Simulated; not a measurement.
## Fe_Mg in MgO (Fm-3m), charge +1

Aim: the structure, spin and electronic states of Fe_Mg in MgO (Fm-3m) with charge +1. The model is a cell of 54 host atoms with 1 Mg taken out and 1 Fe put in.

Calculated with an electronic-structure code; plane-wave PAW DFT, r2SCAN; relaxation and single points of a defect supercell at fixed charge in a uniform background.

In doubt: on Fe and Co compounds r2SCAN can change the orbital order between nearby geometries, unless the shell is half filled, which bears on forces and vibrations.

## Step 1: The starting structure

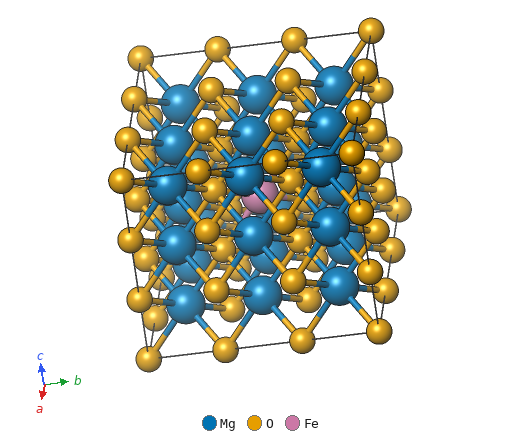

Start, viewed slightly off an axis; magnesium blue, oxygen orange, iron pink. Bonds to atoms that aren't drawn are left out. Some periodic images of atoms are drawn too.

The cell holds 54 atoms: 26 Mg, 27 O and 1 Fe. Cell: a = 8.925 Å, b = 8.925 Å, c = 8.925 Å, α = 60.0°, β = 60.0°, γ = 60.0°. It derives from MgO (space group Fm-3m). Nearest the centre at fractional (0.667, 0.667, 0.333): Fe51 at 0.00 Å, O28 at 2.10 Å, O44 at 2.10 Å, O32 at 2.10 Å, O34 at 2.10 Å, O46 at 2.10 Å, O50 at 2.10 Å, Mg9 at 2.98 Å. The cell carries charge +1.

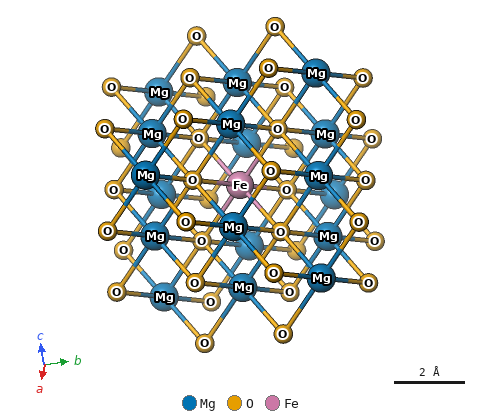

The atoms within 5 Å of the centre.

Screening for the image-charge correction: ε∞ = 3.24, ε0 = 10.37, from a response run on this crystal (DFPT, PBEsol) at that run's own cell.

The cell's shortest repeat is 8.9 Å.

Spin is on, and the cell's moment is fixed at 3 μB.

## Step 2: Relaxation, r2SCAN

Each atom starts 0.05 Å or so off its site in a random direction: a symmetric start keeps its symmetry, and would miss off-centre moves and Jahn–Teller distortions. Forces are taken at one point at (¼, ¼, ¼). The cell holds 1 electron fewer than the neutral one, with a uniform background that keeps it neutral on the whole. The moment is locked at 3 μB to get this spin state; other moments, where tried, are runs of their own.

Input file qp1_M3.relax/input.yaml:

```yaml
crystal:
  lattice:
    - [0.0, 6.31124291, 6.31124291]
    - [6.31124291, 0.0, 6.31124291]
    - [6.31124291, 6.31124291, 0.0]
  atoms:
    - { symbol: Mg, position: [0.0, 0.0, 0.0] }
    - { symbol: O, position: [0.16666667, 0.16666667, 0.16666667] }
    - { symbol: Mg, position: [0.0, 0.0, 0.33333333] }
    - { symbol: O, position: [0.16666667, 0.16666667, 0.5] }
    - { symbol: Mg, position: [0.0, 0.0, 0.66666667] }
    - { symbol: O, position: [0.16666667, 0.16666667, 0.83333333] }
    - { symbol: Mg, position: [0.0, 0.33333333, 0.0] }
    - { symbol: O, position: [0.16666667, 0.5, 0.16666667] }
    - { symbol: Mg, position: [0.0, 0.33333333, 0.33333333] }
    - { symbol: O, position: [0.16666667, 0.5, 0.5] }
    - { symbol: Mg, position: [0.0, 0.33333333, 0.66666667] }
    - { symbol: O, position: [0.16666667, 0.5, 0.83333333] }
    - { symbol: Mg, position: [0.0, 0.66666667, 0.0] }
    - { symbol: O, position: [0.16666667, 0.83333333, 0.16666667] }
    - { symbol: Mg, position: [0.0, 0.66666667, 0.33333333] }
    - { symbol: O, position: [0.16666667, 0.83333333, 0.5] }
    - { symbol: Mg, position: [0.0, 0.66666667, 0.66666667] }
    - { symbol: O, position: [0.16666667, 0.83333333, 0.83333333] }
    - { symbol: Mg, position: [0.33333333, 0.0, 0.0] }
    - { symbol: O, position: [0.5, 0.16666667, 0.16666667] }
    - { symbol: Mg, position: [0.33333333, 0.0, 0.33333333] }
    - { symbol: O, position: [0.5, 0.16666667, 0.5] }
    - { symbol: Mg, position: [0.33333333, 0.0, 0.66666667] }
    - { symbol: O, position: [0.5, 0.16666667, 0.83333333] }
    - { symbol: Mg, position: [0.33333333, 0.33333333, 0.0] }
    - { symbol: O, position: [0.5, 0.5, 0.16666667] }
    - { symbol: Mg, position: [0.33333333, 0.33333333, 0.33333333] }
    - { symbol: O, position: [0.5, 0.5, 0.5] }
    - { symbol: Mg, position: [0.33333333, 0.33333333, 0.66666667] }
    - { symbol: O, position: [0.5, 0.5, 0.83333333] }
    - { symbol: Mg, position: [0.33333333, 0.66666667, 0.0] }
    - { symbol: O, position: [0.5, 0.83333333, 0.16666667] }
    - { symbol: Mg, position: [0.33333333, 0.66666667, 0.33333333] }
    - { symbol: O, position: [0.5, 0.83333333, 0.5] }
    - { symbol: Mg, position: [0.33333333, 0.66666667, 0.66666667] }
    - { symbol: O, position: [0.5, 0.83333333, 0.83333333] }
    - { symbol: Mg, position: [0.66666667, 0.0, 0.0] }
    - { symbol: O, position: [0.83333333, 0.16666667, 0.16666667] }
    - { symbol: Mg, position: [0.66666667, 0.0, 0.33333333] }
    - { symbol: O, position: [0.83333333, 0.16666667, 0.5] }
    - { symbol: Mg, position: [0.66666667, 0.0, 0.66666667] }
    - { symbol: O, position: [0.83333333, 0.16666667, 0.83333333] }
    - { symbol: Mg, position: [0.66666667, 0.33333333, 0.0] }
    - { symbol: O, position: [0.83333333, 0.5, 0.16666667] }
    - { symbol: Mg, position: [0.66666667, 0.33333333, 0.33333333] }
    - { symbol: O, position: [0.83333333, 0.5, 0.5] }
    - { symbol: Mg, position: [0.66666667, 0.33333333, 0.66666667] }
    - { symbol: O, position: [0.83333333, 0.5, 0.83333333] }
    - { symbol: Mg, position: [0.66666667, 0.66666667, 0.0] }
    - { symbol: O, position: [0.83333333, 0.83333333, 0.16666667] }
    - { symbol: Fe, position: [0.66666667, 0.66666667, 0.33333333], spin: 3.0 }
    - { symbol: O, position: [0.83333333, 0.83333333, 0.5] }
    - { symbol: Mg, position: [0.66666667, 0.66666667, 0.66666667] }
    - { symbol: O, position: [0.83333333, 0.83333333, 0.83333333] }
  host:
    repeats: [3, 3, 3]
    atoms:
      - { symbol: Mg, position: [0.0, 0.0, 0.0] }
      - { symbol: O, position: [0.5, 0.5, 0.5] }
total_charge: 1
basis:
  ecutwfc: 500
  xc_grid: 2
hamiltonian:
  xc: r2scan
  pseudopotentials: { kind: paw, paw: { folder: soft_1 } }
kpoints:
  mp_grid: { grid: [1, 1, 1], shift: [0.25, 0.25, 0.25] }
magnetization:
  spin_polarized: true
  initial_magnetization: 3
  spin_locking: { lock_magnetization: hard }
scf:
  occupations: { method: fixed }
  max_iter: 100
output:
  forces: true
  charged_corrections:
    epsilon: 3.24
    static_epsilon: 10.37
    defect_position: [0.666667, 0.666667, 0.333333]
relax:
  f_tol: 0.02
  max_steps: 80
  random_displacement: { amplitude: 0.05, seed: 3625 }
checkpoint:
  write: "../qp1_M3.relax.run"
  compress: false
  write_wavefunctions: true
  write_every: 100000
```

On the command line:

```
dft run input.yaml --threads 8 --pin off --max-ram 15073MiB --backend cpu --events-out ev --progress --plain --runs-dir out
```

Numbers of over 12 decimals in the logs are rounded to 6 here.

The program printed:

```text
[... repeated set-up lines and file paths are left out, and long positions are rounded to six places ...]
Warning: This run holds its total moment fixed (magnetization.spin_locking.lock_magnetization: hard) and mixes its density by anderson or broyden (scf.mixing.algorithm, typed or taken by auto). [...]
Engine: dft, aarch64-unknown-linux-gnu
Pseudopotentials: kind: paw
Pseudopotential: Mg, paw, valence charge 10, recommended cutoff 500 eV (meta_gga), soft_1/Mg.paw
Pseudopotential: O, paw, valence charge 6, recommended cutoff 500 eV (meta_gga), soft_1/O.paw
Pseudopotential: Fe, paw, valence charge 16, recommended cutoff 500 eV (meta_gga), soft_1/Fe.paw
Functional definition: r2SCAN
  parameter k0 = 0.174
  parameter k1 = 0.065
  parameter a1 = 4.9479
  exchange = r2scan_x(k0 = k0, k1 = k1, a1 = a1)
  correlation = r2scan_c
Crystal: 54 atoms, lattice volume = 502.776 Å³
Basis set: ecut = 500 eV, 12675 PW (Γ), exchange–correlation on 144×144×144 points (8 copies of the dense FFT grid, shifted against one another)
Bands: 274, of which v1, the nominal top of the filled ones, is band 219 counted from 1 (218 counted from 0)
Symmetry: 1 space group operations
k-points: 1
Non-local potential: Mg, projectors of the file, l = 0: 3, l = 1: 2, l = 2: 1
Non-local potential: O, projectors of the file, l = 0: 2, l = 1: 2, l = 2: 1
Non-local potential: Fe, projectors of the file, l = 0: 3, l = 1: 2, l = 2: 3, l = 3: 1
PAW form: soft (Blöchl's): semilocal exchange-correlation on the pseudo side does not see the compensation charge
PAW frozen core: Mg, regenerated for the run's functional (the file was generated under x = pbe(κ = 0.804, μ = 0.219515), c = pbe(β = 0.066725))
PAW frozen core: O, regenerated for the run's functional (the file was generated under x = pbe(κ = 0.804, μ = 0.219515), c = pbe(β = 0.066725))
PAW frozen core: Fe, regenerated for the run's functional (the file was generated under x = pbe(κ = 0.804, μ = 0.219515), c = pbe(β = 0.066725))
PAW one-centre angular grid: Mg, 302 points (default); XC on 224 Gauss nodes
PAW one-centre angular grid: O, 302 points (default); XC on 160 Gauss nodes
PAW one-centre angular grid: Fe, 590 points (default); XC on 160 Gauss nodes
Initial density: superposition of atomic densities (chi_scale 0.1, normalization cell, long waves kept (reshape's long-wave potential 0.04 eV rms))
Starting moments: Σ|m| = 3 μB on 1 of 54 sites
Initial wavefunctions: pseudopotential atomic-orbital guess
Functional: x = r2scan, c = r2scan; τ floored in thin density (d = 2e-4 eV/Å³)
SCF iter   1: F=—  HF=-70007.816526 eV  |F-HF|=—  |Δ(HF+E_count)|=         —  Δρ=5.39e-2 (↑4.88e-2 ↓5.39e-2)  dr2=3.40e1  dr2_τ=4.64e-1  dr2_m=3.17e-1  M=3.000 μB ∫|m|=3.295 μB  β_m=1.20  ethr=3.10e-3  ⟨swp⟩=5.0  Hψ=1561  notcnv=0  defer=104
preconditioner: auto → Resta (q_TF=auto, 2.665 Å⁻¹)  ε∞=3.3  [insulator: Δε(μ)=0.069 eV  Ē_g=16.337 eV  n_scr=168 (ndim 8)  ℏωp=24.6 eV  f_vac=0.000  ε∞_Penn≈3.3]
spin=Collinear: Resta preconditioning applied to the charge; magnetization (m = ρ↑ − ρ↓) channel mixes plain (no charge-response kernel on spin).
SCF iter   2: F=—  HF=-70012.826336 eV  |F-HF|=—  |Δ(HF+E_count)|=    5.01e0  Δρ=3.53e-2 (↑3.28e-2 ↓3.53e-2)  dr2=1.52e1  dr2_τ=1.43e-1  dr2_m=2.42e-1  M=3.000 μB ∫|m|=3.307 μB  β_m=1.20  ethr=3.10e-3  ⟨swp⟩=3.0  Hψ=1035  notcnv=0  defer=107  κ⁻¹=1.0e0(r=1)
SCF iter   3: F=—  HF=-70013.689983 eV  |F-HF|=—  |Δ(HF+E_count)|=   8.64e-1  Δρ=2.43e-2 (↑2.40e-2 ↓2.43e-2)  dr2=7.14e0  dr2_τ=7.18e-2  dr2_m=2.95e-2  M=3.000 μB ∫|m|=3.390 μB  β_m=1.20  ethr=3.10e-3  ⟨swp⟩=2.5  Hψ=831  notcnv=0  defer=105  κ⁻¹=2.9e-2(r=2)
SCF iter   4: F=—  HF=-70017.272518 eV  |F-HF|=—  |Δ(HF+E_count)|=    3.58e0  Δρ=1.36e-2 (↑1.24e-2 ↓1.36e-2)  dr2=1.75e0  dr2_τ=3.43e-2  dr2_m=1.77e-1  M=3.000 μB ∫|m|=3.551 μB  β_m=1.20  ethr=1.63e-3  ⟨swp⟩=2.5  Hψ=1033  notcnv=0  defer=105  κ⁻¹=5.2e-3(r=3)
SCF iter   5: F=—  HF=-70017.474944 eV  |F-HF|=—  |Δ(HF+E_count)|=   2.02e-1  Δρ=9.46e-3 (↑9.46e-3 ↓6.08e-3)  dr2=4.80e-1  dr2_τ=1.02e-2  dr2_m=3.11e-2  M=3.000 μB ∫|m|=3.506 μB  β_m=1.20  ethr=4.00e-4  ⟨swp⟩=2.5  Hψ=1033  notcnv=0  defer=106  κ⁻¹=5.0e-3(r=4)
SCF iter   6: F=—  HF=-70017.543858 eV  |F-HF|=—  |Δ(HF+E_count)|=   6.89e-2  Δρ=5.35e-3 (↑3.98e-3 ↓5.35e-3)  dr2=1.71e-1  dr2_τ=5.10e-3  dr2_m=4.91e-3  M=3.000 μB ∫|m|=3.483 μB  β_m=1.20  ethr=1.10e-4  ⟨swp⟩=2.0  Hψ=962  notcnv=0  defer=107  κ⁻¹=2.6e-3(r=5)
SCF iter   7: F=—  HF=-70017.728184 eV  |F-HF|=—  |Δ(HF+E_count)|=   1.84e-1  Δρ=2.79e-3 (↑2.41e-3 ↓2.79e-3)  dr2=5.10e-2  dr2_τ=1.39e-3  dr2_m=7.18e-3  M=3.000 μB ∫|m|=3.495 μB  β_m=1.20  ethr=3.92e-5  ⟨swp⟩=2.5  Hψ=890  notcnv=0  defer=107  κ⁻¹=6.5e-4(r=6)
SCF iter   8: F=—  HF=-70017.762716 eV  |F-HF|=—  |Δ(HF+E_count)|=   3.45e-2  Δρ=1.99e-3 (↑1.98e-3 ↓1.99e-3)  dr2=3.04e-2  dr2_τ=5.30e-4  dr2_m=1.89e-3  M=3.000 μB ∫|m|=3.487 μB  β_m=1.20  ethr=1.17e-5  ⟨swp⟩=3.0  Hψ=965  notcnv=0  defer=107  κ⁻¹=2.1e-4(r=7)
SCF iter   9: F=—  HF=-70017.773760 eV  |F-HF|=—  |Δ(HF+E_count)|=   1.10e-2  Δρ=1.68e-3 (↑1.12e-3 ↓1.68e-3)  dr2=1.32e-2  dr2_τ=2.54e-4  dr2_m=6.42e-4  M=3.000 μB ∫|m|=3.484 μB  β_m=1.20  ethr=6.96e-6  ⟨swp⟩=2.0  Hψ=956  notcnv=0  defer=107  κ⁻¹=9.1e-5(r=8)
[...]
relax step   8: F+E_penalty+E_count = -70019.24712486 eV  Δ(F+E_penalty+E_count) = -2.120e-6 eV  max|allowed force component| = 1.513e-2 eV/Å  Δτ_max = 0.0000 Å  (6 SCF iters, accepted)
[...]
relax step   9: F+E_penalty+E_count = -70019.24726996 eV  Δ(F+E_penalty+E_count) = -1.451e-4 eV  max|allowed force component| = 5.746e-3 eV/Å  Δτ_max = 0.0027 Å  (7 SCF iters, accepted)
NSCF: frozen V_eff on 1 k-points
the band table was solved once a step of the walk had ended and its energy, with any forces and stress, was formed, with the checks that follow a solve (2312 applications of the Hamiltonian). They found nothing against the state; [...]
iter 1 solved again at ethr=5.30e-12 eV; its pass at ethr=3.10e-3 eV (dr2=2.32e-8 eV) is discarded
SCF iter   1: F=—  HF=-70019.247270 eV  |F-HF|=—  |Δ(HF+E_count)|=         —  Δρ=2.22e-6 (↑1.60e-6 ↓2.22e-6)  dr2=2.32e-8  dr2_τ=5.33e-10  dr2_m=9.83e-10  M=3.000 μB ∫|m|=3.331 μB  β_m=1.20  ethr=5.30e-12  ⟨swp⟩=1.0  Hψ=1528  notcnv=0
SCF iter   2: F=-70019.247270 eV  HF=-70019.247270 eV  |F-HF|=2.26e-8  |Δ(HF+E_count)|=   1.14e-8  Δρ=2.06e-6 (↑1.39e-6 ↓2.06e-6)  dr2=1.75e-8  dr2_τ=3.45e-10  dr2_m=6.92e-10  M=3.000 μB ∫|m|=3.331 μB  ethr=5.30e-12  ⟨swp⟩=3.0  Hψ=1240  notcnv=0
SCF 10 converged in 2 iterations: F = -70019.247270 eV  dr2 = 1.75e-8
NSCF: frozen V_eff on 1 k-points
the band table was solved once a step of the walk had ended and its energy, with any forces and stress, was formed, with the checks that follow a solve (1591 applications of the Hamiltonian). They found nothing against the state; [...]
SCF converged after 2 iterations
Stability not checked: this state was not tested for a lower state beside it, because the mixer in use, unlike msr1, does not test its closes by its own steps (another_mixer; see scf.mixing.algorithm and scf.lower_state_search)
Magnetization: 3.0000 μB (220.0000 up, 217.0000 down)
Absolute magnetization: 3.3426 μB (∫|ρ↑−ρ↓|, with the PAW one-centre terms)
Spin contamination: 0.0653 ħ² per cell (⟨S²⟩ above its minimum at these occupations)
Per-site moments (μB) at R_I (Å): [(-1.0408084139453964e-5, 0.859549), (0.00109302, 0.860350), (-7.139976659960195e-6, 0.867396), [... 51 left out ...]
Free energy (F): -70019.247270 eV
Harris-Foulkes:  -70019.247270 eV  (|F-HF|=2.26e-8)
Internal energy: -70019.247270 eV  (E = F + TS)
E sigma→0 (E₀):  -70019.247270 eV
Fermi energy:    9.507831 (↑ 9.005033, ↓ 9.507831) eV
--- Per-component energies (eV) ---
  E_band       = -8446.017828
  E_kinetic    = 6836.904307
  E_local      = -47002.603998  (includes V_loc(G=0)·N_el)
  E_nonlocal   = 6756.986816
  E_hartree    = 15859.115755
  E_xc         = -2731.732434
  E_vxc        = -3938.780010  (∫ρ·V_xc dr)
  E_paw        = -13756.365314  (= ΣΔE_a)
  E_vpaw       = -3069.222533  (= ΣTr[D̂ρ^β])
  E_aug_tail   = 0.006119  (compensation charges beyond the density's cutoff)
  E_vtau       = 252.460127  (kinetic-family band-sum trace: ∫τ·v_τ [+ j·A + Jᵃ·Aᵃ] dr)
  E_ewald      = -35979.725225
  E_core_change = -1.833294  (= ΣΔE_core)
  E_smearing   = -0.000000  (= −TS)
  E_closure    = 0.000000  (closes the sum)
  E_deformation_potential = 18.499719  (in the stress; not in F)
  Σ components = -70019.247270   (vs F -70019.247270, Δ=0.00e0)
--- Forces (eV/Å), atoms counted from 1 ---
  atom   1  Mg    -0.00225066     0.00023437     0.00095228
  atom   2  O     -0.00343091     0.00232949    -0.00055960
  [... 25 atoms left out ...]
  atom  28  O     -0.00485556     0.00179013     0.00496204
  [... 3 atoms left out ...]
  atom  32  O      0.00248161     0.00240067     0.00066062
  [... 1 atom left out ...]
  atom  34  O     -0.00338081    -0.00138606     0.00491910
  atom  35  Mg     0.00068750     0.00115369    -0.00223393
  [... 8 atoms left out ...]
  atom  44  O      0.00311062     0.00311551    -0.00577345
  [... 1 atom left out ...]
  atom  46  O     -0.00280348    -0.00184620    -0.00187578
  atom  47  Mg     0.00207539    -0.00108825    -0.00268374
  [... 2 atoms left out ...]
  atom  50  O      0.00484441    -0.00084974    -0.00611165
  atom  51  Fe    -0.00039616    -0.00034090    -0.00150882
  [... 1 atom left out ...]
  atom  53  Mg     0.00246746     0.00006266    -0.00081587
  [... 1 atom left out ...]
  max |Σ_I F_I| component: 2.09e-2 eV/Å
--- Charged-cell corrections in eV (Makov–Payne, q = +1.000 e, ε = 10.370) ---
  F (periodic)     = -70019.247270  (uncorrected; the corrections below are reported, never added to it)
  E_corr1          = +0.252188  (monopole, q²α_M/2εL)
  F Makov-Payne    = -70018.995082  (F + E_corr1; no measured alignment; for a localised charge, not one spread in a band: unchecked)
  no potential alignment in this run, which stands beside a crystal: run the host's input off dft write-host-input, and read the two finished runs by dft place-levels (neither reads a slab, a wire or a sheet, whose cell leaves a vacuum)
--- Band table (eV) ---
  k-point 0 ↑: bands = ["-83.6418", "-67.1371", "-67.1358", "-67.1351", [... 266 left out ...] "21.4778", "21.5081", "21.5712", "21.6272"]
  k-point 0 ↓: bands = ["-79.3314", "-67.1371", "-67.1358", "-67.1350", [... 266 left out ...] "21.5025", "21.5530", "21.6168", "21.7073"]
--- Relaxed structure (9 steps of the walk, 9 accepted, 0 SCFs on fresh bases) ---
  F+E_penalty+E_count = -70019.24726996 eV   max|allowed force component| = 5.746e-3 eV/Å
  atoms:
    - { symbol: Mg, position: [0.001807, 0.000910, -0.001053] }
    - { symbol: O, position: [0.164753, 0.168118, 0.166438] }
    [... 25 atoms left out ...]
    - { symbol: O, position: [0.508574, 0.507825, 0.492469] }
    [... 3 atoms left out ...]
    - { symbol: O, position: [0.499012, 0.833926, 0.165903] }
    [... 1 atom left out ...]
    - { symbol: O, position: [0.508330, 0.824022, 0.492110] }
    - { symbol: Mg, position: [0.332596, 0.665945, 0.668156] }
    [... 8 atoms left out ...]
    - { symbol: O, position: [0.825511, 0.507901, 0.175525] }
    [... 1 atom left out ...]
    - { symbol: O, position: [0.834822, 0.498000, 0.501724] }
    - { symbol: Mg, position: [0.668874, 0.330618, 0.669222] }
    [... 2 atoms left out ...]
    - { symbol: O, position: [0.825281, 0.824091, 0.175162] }
    - { symbol: Fe, position: [0.666926, 0.665964, 0.333811] }
    [... 1 atom left out ...]
    - { symbol: Mg, position: [0.668871, 0.663954, 0.669183] }
    [... 1 atom left out ...]
```

Run time: 4.5 min. Hardware: 8 threads of Arm Neoverse N1, shared host; peak memory 2.6 GiB; 34 min of CPU time.

The steps of the relaxation:

```tsv
step	energy less that of the first step (eV)	largest force component (eV/Å)
1	0.0000	1.9662
2	-0.9762	1.2042
3	-1.3638	0.3689
4	-1.3943	0.4509
5	-1.4331	0.0807
6	-1.4360	0.1443
7	-1.4397	0.0152
8	-1.4397	0.0151
9	-1.4399	0.0057
```

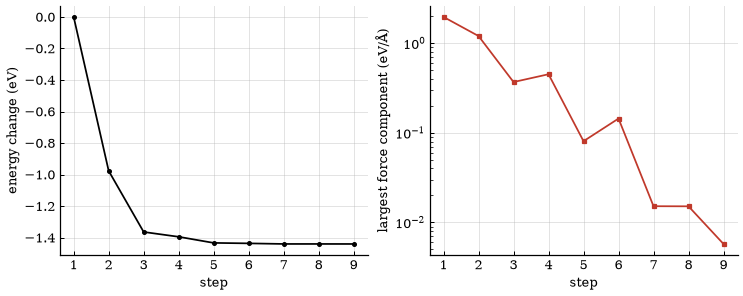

Energy and largest force along the relaxation.

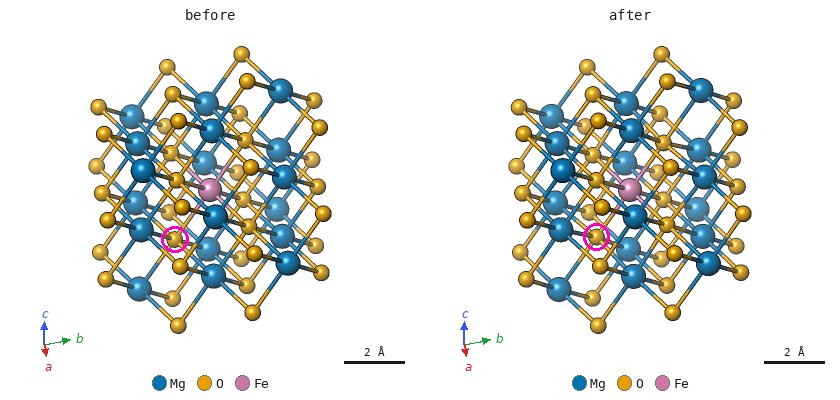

Before and after: the atoms that start within 5 Å of the centre. O44, which moves most, is ringed if it is among them.

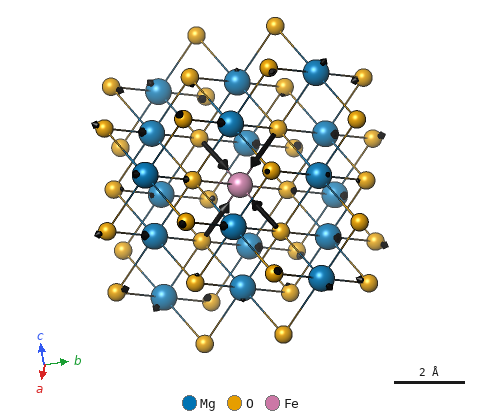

Displacements in the relaxation from the typed sites near the centre, exaggerated, the mean shift taken out; the longest in the cell stands for 0.11 Å.

The atoms that moved most (Å, from the sites as typed, ahead of the random displacement, the mean shift of all atoms taken out):

```tsv
atom	dx	dy	dz	length
O44	0.107	0.002	0.003	0.107
O34	-0.107	-0.002	-0.003	0.107
O28	0.003	0.002	0.106	0.106
O50	-0.003	-0.002	-0.106	0.106
Mg37	-0.001	-0.025	0.000	0.025
Mg9	0.000	0.025	0.001	0.025
Mg21	0.000	-0.025	-0.001	0.025
Mg47	0.000	0.025	0.000	0.025
```

The largest force component ends at 0.0057 eV/Å, within the tolerance of 0.02 eV/Å. The energy fell by 1.44 eV, counted from the randomly displaced start.

Neighbours of Fe51 at the end:

```tsv
atom	distance (Å)
O44	1.997
O34	1.997
O50	1.997
O28	1.997
O46	2.119
O32	2.119
Mg39	2.984
Mg13	2.984
Mg35	2.984
Mg45	2.984
Mg49	2.993
Mg53	2.993
Mg15	2.993
Mg33	2.993
Mg21	2.993
Mg37	2.993
```

[end of part 1 of 2]

[Logs are printed without paths, hosts, clocks, repeated set-up lines and the standing remarks that a program may print on its own settings, such as how far it seeks lower states.]

[Hosts, paths, dates, database ids (printed as entryN), source tags and the programs' standing remarks are cut or masked in the printed files.]

[A defect's name tells the site on which it was built; relaxed atoms can leave that site.]

[For some hosts the program warned that the k-mesh of the response run may be too coarse for force constants and the static dielectric constant; such warnings are not shown here.]
